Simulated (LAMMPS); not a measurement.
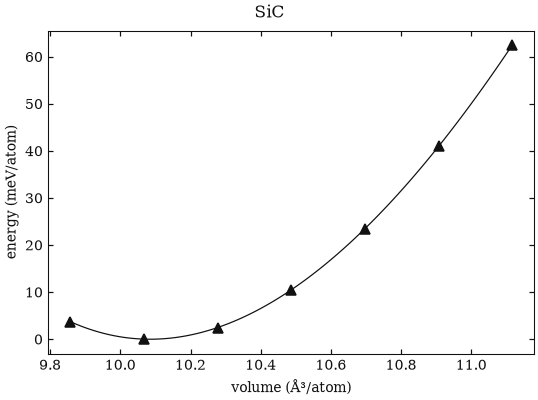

The picture above shows the energy against volume for SiC, space group P6_3mc (No. 186).

The given structure:
```yaml
crystal:
  lattice:
    - [3.09500, 0.00000, 0.00000]
    - [-1.54750, 2.68035, 0.00000]
    - [0.00000, 0.00000, 15.17000]
  atoms:
    - { symbol: Si, position: [0.66667, 0.33333, 0.45830] }
    - { symbol: Si, position: [0.33333, 0.66667, 0.95830] }
    - { symbol: Si, position: [0.66667, 0.33333, 0.79170] }
    - { symbol: Si, position: [0.33333, 0.66667, 0.29170] }
    - { symbol: Si, position: [0.00000, 0.00000, 0.62500] }
    - { symbol: Si, position: [0.00000, 0.00000, 0.12500] }
    - { symbol: C, position: [0.66667, 0.33333, 0.33330] }
    - { symbol: C, position: [0.33333, 0.66667, 0.83330] }
    - { symbol: C, position: [0.66667, 0.33333, 0.66670] }
    - { symbol: C, position: [0.33333, 0.66667, 0.16670] }
    - { symbol: C, position: [0.00000, 0.00000, 0.50000] }
    - { symbol: C, position: [0.00000, 0.00000, 0.00000] }
```

Calculation (LAMMPS 22 Jul 2025 update 4): interatomic potential or force field; energies at scaled volumes of the given cell, shape and fractions fixed unless a setting frees them, counted from the fit's minimum, third-order Birch-Murnaghan fit.

method Tersoff; potentials SiC_1989.tersoff.

From this curve and the settings, what does the calculation give for the pressure at the same points?

The pressure falls from 5.35 GPa at volume 9.86 Å³/atom to −17.84 GPa at 11.12 Å³/atom, and changes sign near 10.09 Å³/atom.

| volume (Å³/atom) | pressure (GPa) |
| --- | --- |
| 9.86 | 5.35 |
| 10.07 | 0.39 |
| 10.28 | −4.07 |
| 10.49 | −8.09 |
| 10.70 | −11.69 |
| 10.91 | −14.93 |
| 11.12 | −17.84 |

Note: shape and atomic fractions are frozen while scaling, which makes layered, chain and framework solids too stiff.

Run time: the LAMMPS run behind this took 0.09 s on one thread of Arm Neoverse V1. The command was `lmp -in in.lammps -log none -nocite`. The host was shared with other jobs.
